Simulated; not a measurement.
# Run report: Al8H, single-point calculation

The run: single-point calculation of Al8H (slab, 9 atoms in the cell). Method and program: DFT, PBE, plane waves, PAW, no spin polarisation.

The structure derives from a Materials Project entry.

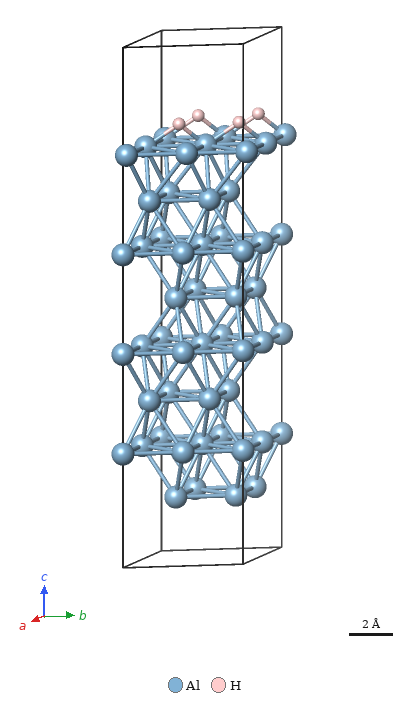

Fig. 1: The structure as given in the input (ball-and-stick view of the 2 × 2 repeat of the cell, with the vacuum cut short, seen slightly off an axis).

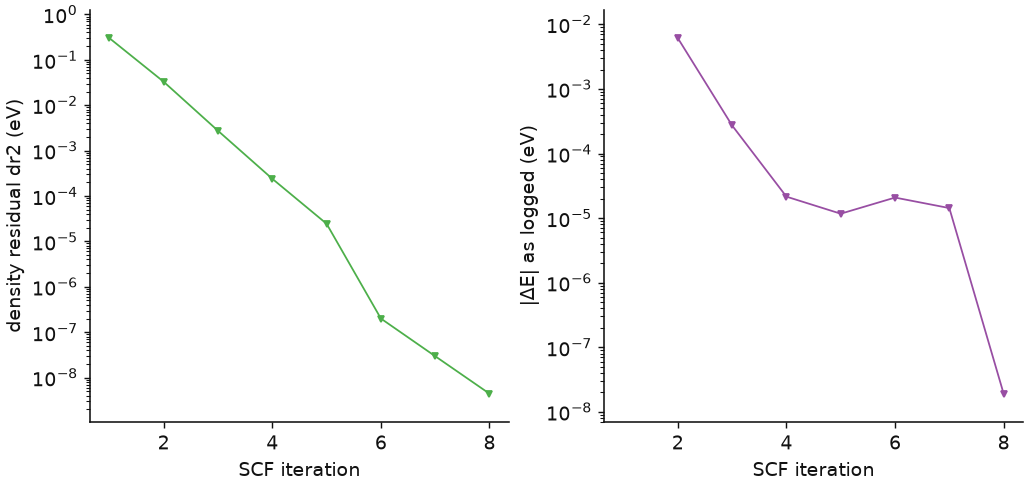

Fig. 2: Convergence of the self-consistent field: density residual dr2 and size of the energy change against the SCF iteration. The residual falls at every step.

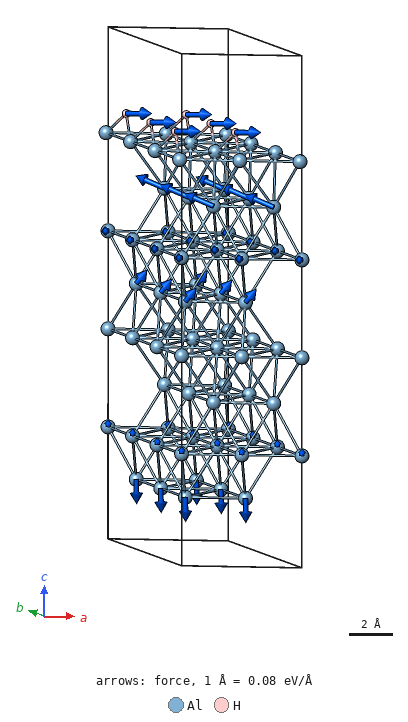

Fig. 3: Forces on the atoms as blue arrows (ball-and-stick view of the 2 × 3 repeat of the cell, with the vacuum cut short, seen slightly off an axis); the smallest are left out. The largest act on Al7 (0.13 eV/Å); H9 (0.11 eV/Å); Al1 (0.10 eV/Å); Al5 (0.07 eV/Å). Atoms are counted from 1 in the order of the input and aren't labelled in the picture. The geometry is not a stationary point of this energy.

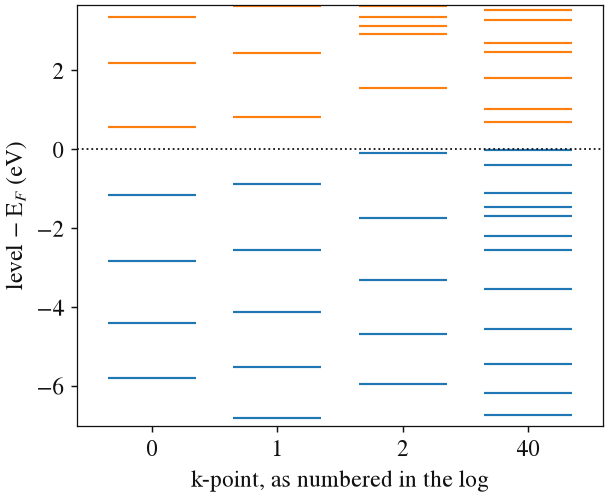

Fig. 4: Kohn–Sham levels near the Fermi level (dotted) at the few k-points that the log prints; levels within 0.02 eV of each other stand side by side. The system is metallic on the full mesh.

The input and output of the run follow.

Input file:
```yaml
crystal:
  lattice:
    - [2.854322333, 0.0, 0.0]
    - [-1.4271611665, 2.471915651, 0.0]
    - [0.0, 0.0, 31.9760593533]
  atoms:
    - { symbol: Al, position: [0.3333333333, 0.6666666667, 0.1250935882] }
    - { symbol: Al, position: [0.0, 0.0, 0.198454665] }
    - { symbol: Al, position: [0.6666666667, 0.3333333333, 0.2718157419] }
    - { symbol: Al, position: [0.0, 0.0, 0.3451768186] }
    - { symbol: Al, position: [0.3333333333, 0.6666666667, 0.4179469871] }
    - { symbol: Al, position: [0.0, 0.0, 0.4916851455] }
    - { symbol: Al, position: [0.6666666667, 0.3333333333, 0.5654358086] }
    - { symbol: Al, position: [-0.0101629296, 0.0548250093, 0.6378556492] }
    - { symbol: H, position: [0.1666666667, 0.6666666667, 0.6719660589] }
basis:
  ecutwfc: "600 eV"
kpoints:
  mp_grid: { grid: [9, 9, 1] }
hamiltonian:
  xc: pbe
scf:
  occupations: { method: gaussian, width: 0.1 }
  mixing: { algorithm: anderson, beta: 0.9, ndim: 8 }
  convergence: { dr2_threshold: 1.0e-08 }
output:
  forces: true
  eigenvalues: true
efield:
  axis: 3
  dipole_correction: true
  ramp_width: 0.04
```

Launch command:
```bash
dft run input.yaml --threads 1 --pin off --max-ram 3072MiB --backend cpu --events-out ev --progress --plain --runs-dir out
```

Log:
```
Engine: dft, aarch64-unknown-linux-gnu
Pseudopotentials: kind: paw
Pseudopotential: Al, paw, valence charge 3, recommended cutoff 420 eV (normal), Al.paw
Pseudopotential: H, paw, valence charge 1, recommended cutoff 420 eV (normal), H.paw
Functional definition: PBE
  parameter kappa = 0.804
  parameter beta = 0.06672455060314922
  exchange = pbe_x(kappa = kappa, mu = beta*pi^2/3)
  correlation = pbe_c(beta = beta)
Crystal: 9 atoms, lattice volume = 225.612 Å³
Basis set: ecut = 600 eV, 7495 PW (Γ), exchange–correlation on 48×48×512 points (8 copies of the dense FFT grid, shifted against one another)
Bands: 22, of which v1, the nominal top of the filled ones, is band 13 counted from 1 (12 counted from 0)
Symmetry: 1 space group operations
Space group: P1 (ITA 1), of the structure as read, at distance tolerance 6.1e-5 Å
k-points: 41 of 81 (time reversal used)
Non-local potential: Al, projectors of the file, l = 0: 2, l = 1: 2, l = 2: 1
Non-local potential: H, projectors of the file, l = 0: 2, l = 1: 1
PAW form: soft (Blöchl's): semilocal exchange-correlation on the pseudo side does not see the compensation charge
PAW one-centre angular grid: Al, 110 points (default); XC on 64 Gauss nodes
PAW one-centre angular grid: H, 110 points (default); XC on 64 Gauss nodes
Initial density: superposition of atomic densities (neutral atoms: chi_scale 0, normalization atom), corrected by the library's trained network
Initial wavefunctions: pseudopotential atomic-orbital guess
Functional: x = pbe(κ = 0.804, μ = 0.2195149727645171), c = pbe(β = 0.06672455060314922)
SCF iter   1: F=—  HF=-4314.728433 eV  |F-HF|=—  |Δ(HF+E_count)|=         —  Δρ=2.07e-3  dr2=3.01e-1  ethr=1.77e-3  p=-0.011 e·Å  D=-8.95e-3 V/Å  ΔV_dip=0.29 eV  dr2_dipole=1.30e-1  V_vac-E_F(+/−)=4.29/4.01 eV  ⟨swp⟩=9.4  Hψ=6671  notcnv=0  defer=1
efield: sawtooth ramp at fractional position 0.8785 (placed from the atoms, in the widest stretch of the axis that holds none; the zero of the levels goes with the place), width 0.0400; the density the first Hamiltonian is built on has a dipole p = -0.011 e·Å; the dipole correction subtracts the counter field D = -8.95e-3 V/Å, which shifts the + side's vacuum level by +0.29 eV against the − side's; the planar-averaged density in the ramp window peaks in size at 7.1e-5 e/Å³
preconditioner: auto → LDOS  [metal: Δε(μ)=0.006 eV  Ē_g=7.302 eV  σ=0.100 eV  W_gap=0.03  n_scr=18 (ndim 8)  ℏωp=12.4 eV  f_vac=0.335  D(μ)=5.89/eV (n_scr^D=22)  β=0.9 kept]
SCF iter   2: F=—  HF=-4314.722305 eV  |F-HF|=—  |Δ(HF+E_count)|=   6.13e-3  Δρ=7.45e-4  dr2=3.29e-2  ethr=1.21e-3  p=0.001 e·Å  D=7.17e-4 V/Å  ΔV_dip=-0.02 eV  dr2_dipole=6.46e-3  V_vac-E_F(+/−)=4.09/4.11 eV  ⟨swp⟩=1.3  Hψ=1273  notcnv=0  defer=51  κ⁻¹=1.0e0(r=1)
SCF iter   3: F=—  HF=-4314.722033 eV  |F-HF|=—  |Δ(HF+E_count)|=   2.72e-4  Δρ=2.51e-4  dr2=2.74e-3  ethr=1.32e-4  p=0.003 e·Å  D=2.69e-3 V/Å  ΔV_dip=-0.09 eV  dr2_dipole=2.39e-6  V_vac-E_F(+/−)=4.03/4.12 eV  ⟨swp⟩=1.3  Hψ=795  notcnv=0  defer=59  κ⁻¹=6.6e-3(r=2)
SCF iter   4: F=—  HF=-4314.722011 eV  |F-HF|=—  |Δ(HF+E_count)|=   2.15e-5  Δρ=8.54e-5  dr2=2.40e-4  ethr=1.10e-5  p=0.004 e·Å  D=3.05e-3 V/Å  ΔV_dip=-0.10 eV  dr2_dipole=2.46e-5  V_vac-E_F(+/−)=4.02/4.12 eV  ⟨swp⟩=1.9  Hψ=1029  notcnv=0  defer=59  κ⁻¹=2.2e-3(r=3)
SCF iter   5: F=—  HF=-4314.722000 eV  |F-HF|=—  |Δ(HF+E_count)|=   1.17e-5  Δρ=2.83e-5  dr2=2.45e-5  ethr=9.59e-7  p=0.004 e·Å  D=2.95e-3 V/Å  ΔV_dip=-0.09 eV  dr2_dipole=2.39e-5  V_vac-E_F(+/−)=4.02/4.12 eV  ⟨swp⟩=2.0  Hψ=1097  notcnv=0  defer=59  κ⁻¹=5.2e-5(r=4)
SCF iter   6: F=—  HF=-4314.722020 eV  |F-HF|=—  |Δ(HF+E_count)|=   2.08e-5  Δρ=7.68e-6  dr2=2.00e-7  ethr=9.80e-8  p=0.004 e·Å  D=2.91e-3 V/Å  ΔV_dip=-0.09 eV  dr2_dipole=2.60e-8  V_vac-E_F(+/−)=4.03/4.12 eV  ⟨swp⟩=1.6  Hψ=854  notcnv=0  defer=59  κ⁻¹=6.0e-6(r=5)
SCF iter   7: F=—  HF=-4314.722035 eV  |F-HF|=—  |Δ(HF+E_count)|=   1.43e-5  Δρ=2.42e-6  dr2=2.96e-8  ethr=8.00e-10  p=0.004 e·Å  D=2.91e-3 V/Å  ΔV_dip=-0.09 eV  dr2_dipole=8.23e-10  V_vac-E_F(+/−)=4.03/4.12 eV  ⟨swp⟩=2.6  Hψ=1470  notcnv=0  defer=64  κ⁻¹=3.2e-7(r=6)
SCF iter   8: F=-4314.722035 eV  HF=-4314.722035 eV  |F-HF|=1.08e-9  |Δ(HF+E_count)|=   1.91e-8  Δρ=6.97e-7  dr2=4.42e-9  ethr=4.00e-11  p=0.004 e·Å  D=2.91e-3 V/Å  ΔV_dip=-0.09 eV  dr2_dipole=7.66e-11  V_vac-E_F(+/−)=4.03/4.12 eV  ⟨swp⟩=15.8  Hψ=5660  notcnv=0
SCF 1 converged in 8 iterations: F = -4314.722035 eV  dr2 = 4.42e-9
  greatest PAW one-centre occupation: 0.462 electrons in one spin orbital (limit 2), on the Al atom at site 0 (counted from 0), in its partial waves of l = 0
SCF converged after 8 iterations
Stability not checked: this state was not tested for a lower state beside it, because the mixer in use, unlike msr1, does not test its closes by its own steps (another_mixer; see scf.mixing.algorithm and scf.lower_state_search)
Free energy (F): -4314.722035 eV
Harris-Foulkes:  -4314.722035 eV  (|F-HF|=1.08e-9)
Internal energy: -4314.692896 eV  (E = F + TS)
E sigma→0 (E₀):  -4314.707465 eV
Entropy (-TS):   -0.029139 eV (-3.238 meV/atom)
Fermi energy:    3.108753 eV
Dipole field:    D = 0.002903 V/Å  (p = 0.003620 e·Å, saw-weighted, corrected)
Work function:   Φ+ = 4.0255 eV   Φ− = 4.1183 eV
Levels:          The Fermi level and band energies are counted from a zero that moves with the ramp; work functions are not
--- Per-component energies (eV) ---
  E_band       = -33.833522
  E_kinetic    = 193.381198
  E_local      = -6548.575929  (includes V_loc(G=0)·N_el)
  E_nonlocal   = 83.971414
  E_hartree    = 3254.125985
  E_xc         = -325.282884
  E_vxc        = -241.162657  (∫ρ·V_xc dr)
  E_paw        = -3738.975735  (= ΣΔE_a)
  E_vpaw       = -29.714293  (= ΣTr[D̂ρ^β])
  E_aug_tail   = -0.000054  (compensation charges beyond the density's cutoff)
  E_efield     = 0.000005  (sawtooth field / dipole correction)
  E_vefield    = 0.012160  (∫n·V_field dr)
  E_ewald      = 2766.663104
  E_smearing   = -0.029139  (= −TS)
  E_closure    = -0.000000  (closes the sum)
  Σ components = -4314.722035   (vs F -4314.722035, Δ=0.00e0)
--- Forces (eV/Å), atoms counted from 1 ---
  atom   1  Al     0.00129934     0.00210668    -0.09662062
  atom   2  Al     0.00073599     0.00086181     0.02801557
  atom   3  Al    -0.00028200     0.00097471    -0.02231762
  atom   4  Al     0.00106160    -0.00042930     0.00066361
  atom   5  Al     0.04310519    -0.00431069     0.05491031
  atom   6  Al    -0.02757312     0.01506503    -0.00401840
  atom   7  Al    -0.11444124     0.03377744     0.04078171
  atom   8  Al    -0.00713955    -0.00428504    -0.01022483
  atom   9  H      0.10323288    -0.04376113     0.00880709
  max |Σ_I F_I| component: 3.16e-6 eV/Å
--- Band table (eV; the first three rows and the last of 41) ---
  k-point 0: bands = ["-8.0172", "-7.8149", "-7.4011", "-6.8004", "-6.0289", "-5.0841", "-3.9825", "-2.6971", "-1.3103", "0.2792", "1.9421", "3.6593", "5.2783", "6.4667", "6.9223", "7.9709", "8.0593", "9.7859", "9.9412", "11.8487", "12.1997", "12.9829"]
  k-point 1: bands = ["-7.7220", "-7.5189", "-7.1056", "-6.5069", "-5.7373", "-4.7949", "-3.6958", "-2.4135", "-1.0325", "0.5560", "2.2147", "3.9276", "5.5473", "6.7381", "7.2072", "8.2221", "8.3233", "9.8656", "10.0096", "10.2551", "10.5437", "10.6918"]
  k-point 2: bands = ["-6.8431", "-6.6354", "-6.2241", "-5.6318", "-4.8684", "-3.9340", "-2.8431", "-1.5719", "-0.2061", "1.3685", "2.9998", "4.6573", "6.0261", "6.2244", "6.4518", "6.7314", "7.2886", "7.6829", "7.9305", "8.1283", "8.6456", "9.1584"]
  k-point 40: bands = ["-4.3094", "-4.0299", "-3.6313", "-3.0716", "-2.3408", "-1.4568", "-0.4466", "0.5601", "0.9105", "1.4157", "1.6485", "1.9891", "2.7146", "3.0954", "3.7864", "4.1199", "4.8967", "5.5791", "5.7983", "6.3823", "6.6203", "6.8077"]
```

Summary:

- outcome: converged
- electrons treated: 25
- free energy: −4314.7220 eV
- Fermi energy: 3.109 eV
- gap on the k-point mesh: none (metallic)
- largest force (length of the vector): 0.126 eV/Å
- hardware: 1 thread of Arm Neoverse N1, 16 GiB of memory available, shared host
- wall time: 46 s
- peak memory: 0.61 GiB

Remarks:

Settings chosen away from the usual ones: basis.ecutwfc set to 600 eV (from 420); scf.mixing.algorithm set to anderson; scf.mixing.beta set to 0.9; scf.mixing.ndim set to 8; scf.convergence.dr2_threshold set to 1e-08.
